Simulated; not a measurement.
Single-point calculation, with input and output: EuAl$_{2}$Ge$_{2}$

EuAl$_{2}$Ge$_{2}$ (P-3m1, 5 atoms in the cell), computed with DFT PBE, scalar-relativistic, plane waves, PAW, spin-polarised.

The structure derives from an entry of the Crystallography Open Database. Figures and captions count atoms from 1; the log counts them from 0 in places.

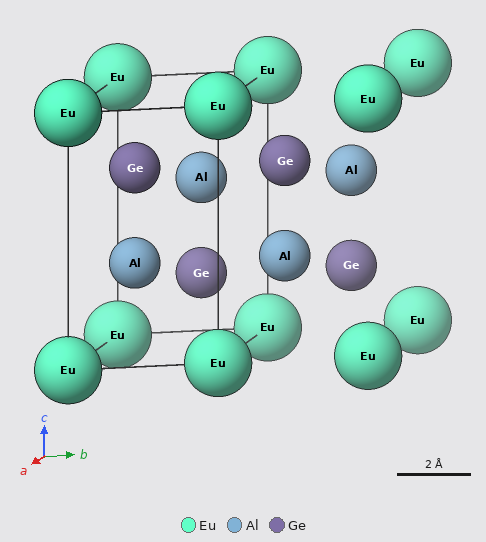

Figure 1. The structure (spheres-only view of the cell of the calculation, repeated 1 × 2 × 1, seen slightly off an axis). An atom can appear more than once, as a periodic image.

## Results in brief

```json
{"quantity": "outcome", "value": "converged"}
{"quantity": "space group (tolerance 0.01 Å)", "value": "P-3m1 (164)"}
{"quantity": "electrons treated", "value": "51"}
{"quantity": "free energy", "value": "−18433.5906 eV"}
{"quantity": "Fermi energy", "value": "8.997 eV"}
{"quantity": "gap on the k-point mesh", "value": "none (metallic)"}
{"quantity": "net moment of the cell", "value": "6.92 μB"}
{"quantity": "integrated absolute moment", "value": "7.13 μB"}
{"quantity": "pressure", "value": "−0.61 GPa"}
{"quantity": "largest force (length of the vector)", "value": "0.339 eV/Å"}
{"quantity": "hardware", "value": "8 threads of AMD EPYC (Zen 3), 32 GiB of memory available, shared host"}
{"quantity": "wall time", "value": "3.2 s (CPU time 20 s)"}
{"quantity": "peak memory", "value": "0.72 GiB"}
```

## Remarks

The electronic state found may not be the lowest one.

## Input file
```yaml
crystal:
  lattice:
    - [4.22799993, 0.0, 0.0]
    - [-2.11399996, 3.66155534, 0.0]
    - [0.0, 0.0, 7.3443196]
  atoms:
    - { symbol: Eu, position: [0.0, 0.0, 0.0], spin: 7.0 }
    - { symbol: Al, position: [0.3333333333, 0.6666666667, 0.6383] }
    - { symbol: Al, position: [0.6666666667, 0.3333333333, 0.3617] }
    - { symbol: Ge, position: [0.3333333333, 0.6666666667, 0.2684] }
    - { symbol: Ge, position: [0.6666666667, 0.3333333333, 0.7316] }
basis:
  ecutwfc: 420
kpoints:
  mp_grid: { grid: [6, 6, 4] }
hamiltonian:
  xc: pbe
scf:
  occupations: { method: gaussian, width: 0.1 }
  lower_state_search: "off"
output:
  forces: true
  stress: true
  eigenvalues: true
  populations: true
  hubbard: { sites: [{ species: Eu, l: f }] }
magnetization:
  spin_polarized: true
```

Command:
```bash
dft run input.yaml --threads 8 --pin off --max-ram 14336MiB --backend cpu --events-out ev --progress --plain --runs-dir out
```

## Log
```
Eu: projections on atomic orbitals take those of the free atom [Kr 4d10] 4f7 5s2 5p6 5d0 6s2, of charge +0.00 (hamiltonian.pseudopotentials.projection_atoms); the dataset's partial waves leave at most 1.0e-3 of an orbital's norm unspanned inside its sphere
Engine: dft, x86_64-unknown-linux-gnu
Pseudopotentials: kind: paw
Pseudopotential: Eu, paw, valence charge 17, recommended cutoff 420 eV (normal), Eu.paw
Pseudopotential: Al, paw, valence charge 3, recommended cutoff 420 eV (normal), Al.paw
Pseudopotential: Ge, paw, valence charge 14, recommended cutoff 420 eV (normal), Ge.paw
Functional definition: PBE
  parameter kappa = 0.804
  parameter beta = 0.06672455060314922
  exchange = pbe_x(kappa = kappa, mu = beta*pi^2/3)
  correlation = pbe_c(beta = beta)
Crystal: 5 atoms, lattice volume = 113.698 Å³
Basis set: ecut = 420 eV, 2251 PW (Γ), exchange–correlation on 60×60×100 points (8 copies of the dense FFT grid, shifted against one another)
Bands: 35, of which v1, the nominal top of the filled ones, is band 26 counted from 1 (25 counted from 0)
Symmetry: 12 space group operations
Space group: P-3m1 (ITA 164), of the structure as read, at distance tolerance 4.8e-5 Å
Magnetic group: BNS 164.85 (UNI 1315), of the structure as read, at distance tolerance 4.8e-5 Å
k-points: 24 of 144
Non-local potential: Eu, projectors of the file, l = 0: 3, l = 1: 2, l = 2: 2, l = 3: 3
Non-local potential: Al, projectors of the file, l = 0: 2, l = 1: 2, l = 2: 1
Non-local potential: Ge, projectors of the file, l = 0: 2, l = 1: 2, l = 2: 3, l = 3: 1
PAW form: soft (Blöchl's): semilocal exchange-correlation on the pseudo side does not see the compensation charge
PAW one-centre angular grid: Eu, 590 points (default); XC on 64 Gauss nodes
PAW one-centre angular grid: Al, 110 points (default); XC on 64 Gauss nodes
PAW one-centre angular grid: Ge, 590 points (default); XC on 64 Gauss nodes
Initial density: superposition of atomic densities (chi_scale 0.1, normalization cell)
Starting moments: Σ|m| = 7 μB on 1 of 5 sites
Initial wavefunctions: pseudopotential atomic-orbital guess
Functional: x = pbe(κ = 0.804, μ = 0.2195149727645171), c = pbe(β = 0.06672455060314922)
SCF iter   1: F=—  HF=-18431.781155 eV  |F-HF|=—  |Δ(HF+E_count)|=         —  Δρ=1.89e-1 (↑1.89e-1 ↓1.44e-1)  dr2=4.05e0  dr2_m=2.87e1  M=7.107 μB ∫|m|=7.497 μB  β_m=1.00  ethr=3.10e-3  ⟨swp⟩=6.3  Hψ=7086  notcnv=0
preconditioner: auto → Kerker (q_TF=auto, 2.387 Å⁻¹)  [metal: Δε(μ)=0.068 eV  Ē_g=16.027 eV  σ=0.100 eV  W_gap=0.37  n_scr=22 (ndim 8)  ℏωp=24.4 eV  f_vac=0.000  D(μ)=0.85/eV (n_scr^D=2)]
spin=Collinear: Kerker preconditioning applied to the charge; magnetization (m = ρ↑ − ρ↓) channel mixes plain (no charge-response kernel on spin).
SCF iter   2: F=—  HF=-18424.697653 eV  |F-HF|=—  |Δ(HF+E_count)|=    7.08e0  Δρ=2.45e-2 (↑2.45e-2 ↓1.94e-2)  dr2=1.08e0  dr2_m=3.39e-1  M=6.974 μB ∫|m|=7.243 μB  β_m=1.00  ethr=3.10e-3  ⟨swp⟩=3.5  Hψ=4647  notcnv=0  defer=76
SCF iter   3: F=—  HF=-18428.553358 eV  |F-HF|=—  |Δ(HF+E_count)|=    3.86e0  Δρ=1.08e-2 (↑1.08e-2 ↓9.01e-3)  dr2=6.22e-1  dr2_m=8.53e-3  M=6.967 μB ∫|m|=7.195 μB  β_m=1.00  ethr=2.12e-3  ⟨swp⟩=2.7  Hψ=2834  notcnv=0  defer=75
SCF iter   4: F=—  HF=-18430.227266 eV  |F-HF|=—  |Δ(HF+E_count)|=    1.67e0  Δρ=5.32e-2 (↑5.32e-2 ↓3.15e-3)  dr2=3.34e0  dr2_m=7.43e-1  M=6.513 μB ∫|m|=6.682 μB  β_m=0.30  ethr=1.22e-3  ⟨swp⟩=3.4  Hψ=3830  notcnv=0  defer=102
SCF iter   5: F=—  HF=-18432.203867 eV  |F-HF|=—  |Δ(HF+E_count)|=    1.98e0  Δρ=1.80e-2 (↑1.80e-2 ↓4.67e-3)  dr2=5.66e-1  dr2_m=5.42e-2  M=6.752 μB ∫|m|=6.949 μB  β_m=0.30  ethr=1.22e-3  ⟨swp⟩=2.4  Hψ=2895  notcnv=0  defer=101
SCF iter   6: F=—  HF=-18432.828658 eV  |F-HF|=—  |Δ(HF+E_count)|=   6.25e-1  Δρ=4.72e-3 (↑4.55e-3 ↓4.72e-3)  dr2=8.54e-2  dr2_m=2.07e-3  M=6.862 μB ∫|m|=7.062 μB  β_m=1.00  ethr=1.11e-3  ⟨swp⟩=2.0  Hψ=2411  notcnv=0  defer=101
SCF iter   7: F=—  HF=-18433.278327 eV  |F-HF|=—  |Δ(HF+E_count)|=   4.50e-1  Δρ=1.59e-2 (↑1.59e-2 ↓1.32e-3)  dr2=2.68e-1  dr2_m=7.40e-2  M=6.993 μB ∫|m|=7.217 μB  β_m=1.00  ethr=1.67e-4  ⟨swp⟩=2.8  Hψ=3290  notcnv=0  defer=101
SCF iter   8: F=—  HF=-18433.466944 eV  |F-HF|=—  |Δ(HF+E_count)|=   1.89e-1  Δρ=1.32e-2 (↑1.32e-2 ↓1.91e-3)  dr2=2.50e-1  dr2_m=3.77e-2  M=6.986 μB ∫|m|=7.205 μB  β_m=1.00  ethr=1.67e-4  ⟨swp⟩=2.3  Hψ=2691  notcnv=0  defer=102
SCF iter   9: F=—  HF=-18433.536641 eV  |F-HF|=—  |Δ(HF+E_count)|=   6.97e-2  Δρ=3.81e-3 (↑3.81e-3 ↓1.47e-3)  dr2=2.69e-2  dr2_m=3.06e-3  M=6.939 μB ∫|m|=7.143 μB  β_m=1.00  ethr=1.67e-4  ⟨swp⟩=2.5  Hψ=2745  notcnv=0  defer=102
SCF iter  10: F=—  HF=-18433.573410 eV  |F-HF|=—  |Δ(HF+E_count)|=   3.68e-2  Δρ=5.97e-3 (↑5.97e-3 ↓8.24e-4)  dr2=5.36e-2  dr2_m=7.72e-3  M=6.956 μB ∫|m|=7.164 μB  β_m=1.00  ethr=5.27e-5  ⟨swp⟩=1.5  Hψ=2058  notcnv=0  defer=103
SCF iter  11: F=—  HF=-18433.585880 eV  |F-HF|=—  |Δ(HF+E_count)|=   1.25e-2  Δρ=4.90e-3 (↑4.90e-3 ↓7.64e-4)  dr2=3.71e-2  dr2_m=5.17e-3  M=6.952 μB ∫|m|=7.160 μB  β_m=1.00  ethr=5.27e-5  ⟨swp⟩=1.5  Hψ=1703  notcnv=0  defer=103
SCF iter  12: F=—  HF=-18433.588875 eV  |F-HF|=—  |Δ(HF+E_count)|=   3.00e-3  Δρ=2.21e-3 (↑2.21e-3 ↓5.39e-4)  dr2=8.15e-3  dr2_m=1.00e-3  M=6.937 μB ∫|m|=7.142 μB  β_m=0.30  ethr=5.27e-5  ⟨swp⟩=1.8  Hψ=1699  notcnv=0  defer=103
Mixer restart at iter 12: flushing history
spin-set hold released at iteration 12 (site moments contracting): the magnetisation degrees of freedom join the quasi-Newton model from the next iteration; the mixer history was flushed
SCF iter  13: F=—  HF=-18433.590421 eV  |F-HF|=—  |Δ(HF+E_count)|=   1.55e-3  Δρ=3.83e-3 (↑3.83e-3 ↓3.97e-4)  dr2=1.50e-2  dr2_m=4.44e-3  M=6.898 μB ∫|m|=7.100 μB  β_m=0.21  ethr=1.60e-5  ⟨swp⟩=2.4  Hψ=2352  notcnv=0  defer=104
SCF iter  14: F=—  HF=-18433.589485 eV  |F-HF|=—  |Δ(HF+E_count)|=   9.36e-4  Δρ=3.81e-4 (↑3.00e-4 ↓3.81e-4)  dr2=4.02e-5  dr2_m=1.16e-4  M=6.922 μB ∫|m|=7.126 μB  β_m=0.24  ethr=1.60e-5  ⟨swp⟩=2.0  Hψ=1922  notcnv=0  defer=104
SCF iter  15: F=—  HF=-18433.590330 eV  |F-HF|=—  |Δ(HF+E_count)|=   8.45e-4  Δρ=6.73e-4 (↑6.73e-4 ↓2.05e-4)  dr2=3.05e-4  dr2_m=1.89e-4  M=6.918 μB ∫|m|=7.123 μB  β_m=0.74  ethr=7.88e-8  ⟨swp⟩=2.0  Hψ=2883  notcnv=0  defer=104
SCF iter  16: F=—  HF=-18433.590619 eV  |F-HF|=—  |Δ(HF+E_count)|=   2.89e-4  Δρ=1.17e-4 (↑1.17e-4 ↓1.30e-5)  dr2=1.78e-5  dr2_m=3.23e-6  M=6.921 μB ∫|m|=7.128 μB  β_m=0.68  ethr=7.88e-8  ⟨swp⟩=2.0  Hψ=2804  notcnv=0  defer=104
SCF iter  17: F=—  HF=-18433.590618 eV  |F-HF|=—  |Δ(HF+E_count)|=   7.03e-7  Δρ=2.50e-5 (↑2.50e-5 ↓6.97e-6)  dr2=9.28e-7  dr2_m=1.87e-7  M=6.923 μB ∫|m|=7.130 μB  β_m=0.84  ethr=3.49e-8  ⟨swp⟩=1.2  Hψ=1594  notcnv=0  defer=104
SCF iter  18: F=—  HF=-18433.590619 eV  |F-HF|=—  |Δ(HF+E_count)|=   2.46e-7  Δρ=1.00e-5 (↑1.00e-5 ↓3.05e-6)  dr2=2.22e-7  dr2_m=2.46e-8  M=6.923 μB ∫|m|=7.130 μB  β_m=0.90  ethr=1.82e-9  ⟨swp⟩=2.0  Hψ=1813  notcnv=0  defer=104
SCF iter  19: F=-18433.590619 eV  HF=-18433.590619 eV  |F-HF|=6.66e-9  |Δ(HF+E_count)|=   3.30e-8  Δρ=2.72e-6 (↑2.72e-6 ↓1.37e-6)  dr2=1.61e-8  dr2_m=1.90e-9  M=6.923 μB ∫|m|=7.130 μB  ethr=1.96e-10  ⟨swp⟩=11.9  Hψ=7675  notcnv=0
SCF 1 converged in 19 iterations: F = -18433.590619 eV  dr2 = 1.61e-8
  greatest PAW one-centre occupation: 1.000 electrons in one spin orbital (limit 2), on the Eu atom at site 0 (counted from 0), in its partial waves of l = 0
```

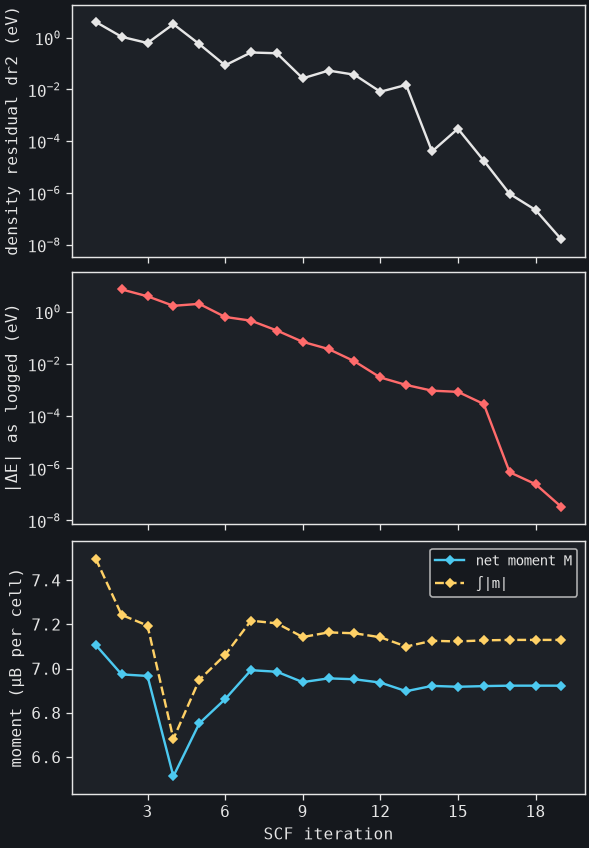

Figure 2. Convergence of the self-consistent field: density residual dr2, size of the energy change and magnetic moment against the SCF iteration. The residual falls unevenly and jumps up by a factor of two or more 3 times on the way down. The net moment goes from 7.1 to 6.9 μB per cell.

```
SCF converged after 19 iterations
Magnetization: 6.9225 μB (28.9613 up, 22.0387 down)
Absolute magnetization: 7.1311 μB (∫|ρ↑−ρ↓|, with the PAW one-centre terms)
Spin contamination: 0.0637 ħ² per cell (⟨S²⟩ above its minimum at these occupations)
Per-site moments (μB) at R_I (Å): [(6.741848331418768, 1.2942479995147864), (-0.0038333443442957783, 1.0458477241672424), (-0.0038333443442959227, 1.0458477241672424), (-0.02682093775908962, 1.0458477241672424), (-0.02682093775908985, 1.0458477241672424)]
Free energy (F): -18433.590619 eV
Harris-Foulkes:  -18433.590619 eV  (|F-HF|=6.66e-9)
Internal energy: -18433.578781 eV  (E = F + TS)
E sigma→0 (E₀):  -18433.584700 eV
Entropy (-TS):   -0.011838 eV (-2.368 meV/atom)
Fermi energy:    8.996514 eV
--- Per-component energies (eV) ---
  E_band       = -287.090922
  E_kinetic    = 622.413635
  E_local      = -7444.427494  (includes V_loc(G=0)·N_el)
  E_nonlocal   = 1324.752723
  E_hartree    = 3226.780138
  E_xc         = -409.613710
  E_vxc        = -392.396335  (∫ρ·V_xc dr)
  E_paw        = -11359.089596  (= ΣΔE_a)
  E_vpaw       = -850.990720  (= ΣTr[D̂ρ^β])
  E_aug_tail   = 0.000596  (compensation charges beyond the density's cutoff)
  E_ewald      = -4394.395071
  E_smearing   = -0.011838  (= −TS)
  E_closure    = -0.000000  (closes the sum)
  Σ components = -18433.590619   (vs F -18433.590619, Δ=0.00e0)
--- Forces (eV/Å), atoms counted from 1 ---
  atom   1  Eu     0.00000000     0.00000000     0.00000000
  atom   2  Al     0.00000000    -0.00000000    -0.33884578
  atom   3  Al    -0.00000000     0.00000000     0.33884578
  atom   4  Ge     0.00000000    -0.00000000    -0.05090296
  atom   5  Ge    -0.00000000     0.00000000     0.05090296
  max |Σ_I F_I| component: 1.85e-17 eV/Å
--- Stress (GPa, compression-positive) ---
        0.629318      -0.000000      -0.000000
       -0.000000       0.629318      -0.000000
       -0.000000      -0.000000      -3.080677
  P = ⅓ Tr σ = -0.6073 GPa (-6.073 kbar)
--- Band table (eV; the first three rows and the last of 48) ---
  k-point 0 ↑: bands = ["-32.2637", "-14.9775", "-14.9775", "-14.9772", "-14.9772", "-14.9682", "-14.9680", "-14.9544", "-14.9544", "-14.9539", "-14.9539", "-11.1013", "-10.9446", "-10.9446", "-1.8346", "-0.0171", "3.8450", "7.5128", "7.5128", "8.3570", "8.3740", "8.3740", "8.5496", "8.6993", "8.6993", "8.7848", "9.0281", "9.5205", "9.5205", "9.7007", "9.9934", "10.7983", "10.7983", "10.8095", "11.3131"]
  k-point 1 ↑: bands = ["-32.2637", "-14.9788", "-14.9788", "-14.9760", "-14.9760", "-14.9682", "-14.9680", "-14.9543", "-14.9543", "-14.9539", "-14.9539", "-11.1018", "-10.9446", "-10.9446", "-1.7143", "-0.2944", "4.3958", "7.6011", "7.6231", "7.6231", "8.3205", "8.3205", "8.5231", "8.7030", "8.7030", "8.7706", "8.7848", "9.1565", "9.1565", "9.1772", "10.6818", "10.6818", "10.6844", "11.5455", "11.7925"]
  k-point 2 ↑: bands = ["-32.2637", "-14.9793", "-14.9793", "-14.9754", "-14.9754", "-14.9681", "-14.9680", "-14.9542", "-14.9542", "-14.9540", "-14.9540", "-11.1022", "-10.9446", "-10.9446", "-1.5452", "-0.5988", "5.3012", "6.4124", "7.8039", "7.8039", "8.1851", "8.1851", "8.5773", "8.7067", "8.7067", "8.7365", "8.7849", "8.9051", "8.9051", "9.0824", "10.5319", "10.5319", "10.7402", "12.1062", "12.5856"]
  k-point 23 ↓: bands = ["-29.2045", "-14.9839", "-14.9830", "-14.9830", "-14.9793", "-14.9714", "-14.9714", "-14.9602", "-14.9601", "-14.9601", "-14.9588", "-8.8325", "-8.8325", "-8.7786", "0.3589", "0.3589", "3.6441", "3.6441", "5.1232", "5.9323", "7.1536", "7.1536", "10.3660", "10.3660", "12.4477", "12.6551", "13.0430", "13.0430", "13.3394", "13.3394", "13.4172", "13.4464", "13.8386", "14.1210", "14.1210"]
--- Löwdin populations: 5 sites ---
  site symbol       q [e]    m [muB]
     0     Eu     16.8125     6.9986
     1     Al      2.6496     0.0130
     2     Al      2.6496     0.0130
     3     Ge     14.3914    -0.0553
     4     Ge     14.3914    -0.0553
  spilling = 0.002068 (of n_electrons = 51.000000)
--- Occupation matrices: 1 shell (Löwdin-built; ε = 2.00e-2, provisional) ---
  Eu0 f_4F: site group D3d (-3m)
  Eu0 f_4F up     Tr n = 6.7937  λ = 0.950 0.950 0.964 0.980 0.983 0.983 0.984  [7× z3 0.14 Eu(0.57)]
  Eu0 f_4F dn     Tr n = 0.0312  λ = 0.001 0.002 0.004 0.004 0.006 0.007 0.007  [7× z3 0.14 Eu(0.57)]
  Tr n, λ and their labels are of the run-group-symmetrised matrices; stabiliser: 12 of 24 elements of G0×{1,Θ} (closed), max defect 5.4e-15 at τ = 4.2e-3
```

## File populations.tsv
```
# site	symbol	l	j	q_up	q_dn
# orbitals = lowdin
# n_electrons = 51.000000
# spilling = 0.002068
# projection_atom_Eu: [Kr 4d10] 4f7 5s2 5p6 5d0 6s2
0	Eu	0_5S	-	0.968654	0.973215
0	Eu	0_6S	-	0.187614	0.165153
0	Eu	1_5P	-	2.986806	2.979739
0	Eu	2_5D	-	0.968751	0.757644
0	Eu	3_4F	-	6.793699	0.031179
1	Al	0_3S	-	0.413242	0.409764
1	Al	1_3P	-	0.918048	0.908554
2	Al	0_3S	-	0.413242	0.409764
2	Al	1_3P	-	0.918048	0.908554
3	Ge	0_4S	-	0.631649	0.638225
3	Ge	1_4P	-	1.539139	1.588022
3	Ge	2_3D	-	4.997289	4.997117
4	Ge	0_4S	-	0.631649	0.638225
4	Ge	1_4P	-	1.539139	1.588022
4	Ge	2_3D	-	4.997289	4.997117
```

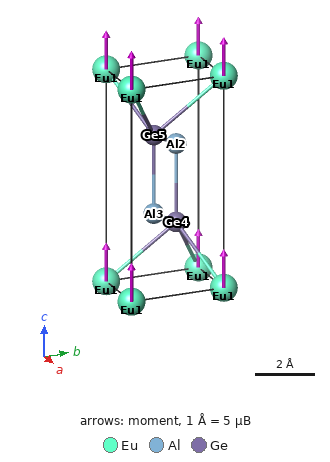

Figure 3. Magnetic moments of the sites as pink arrows (ball-and-stick view of the cell of the calculation, seen slightly off an axis; atoms are numbered from 1 in the order of the input); small moments hardly show. The run is collinear, so the axis drawn is arbitrary. Site moments: Eu1 (6.74 μB). They are counted near the atoms and needn't add up to the moment of the cell.

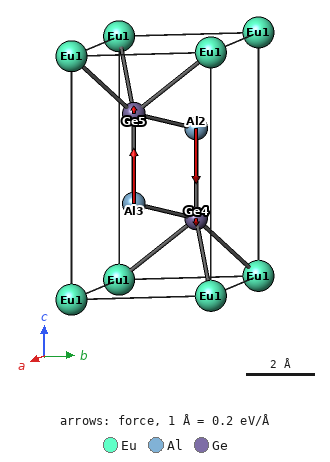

Figure 4. Forces on the atoms as red arrows (ball-and-stick view of the cell of the calculation, seen slightly off an axis; atoms are numbered from 1 in the order of the input). The largest act on Al2, Al3 (0.34 eV/Å). The geometry is not a stationary point of this energy.
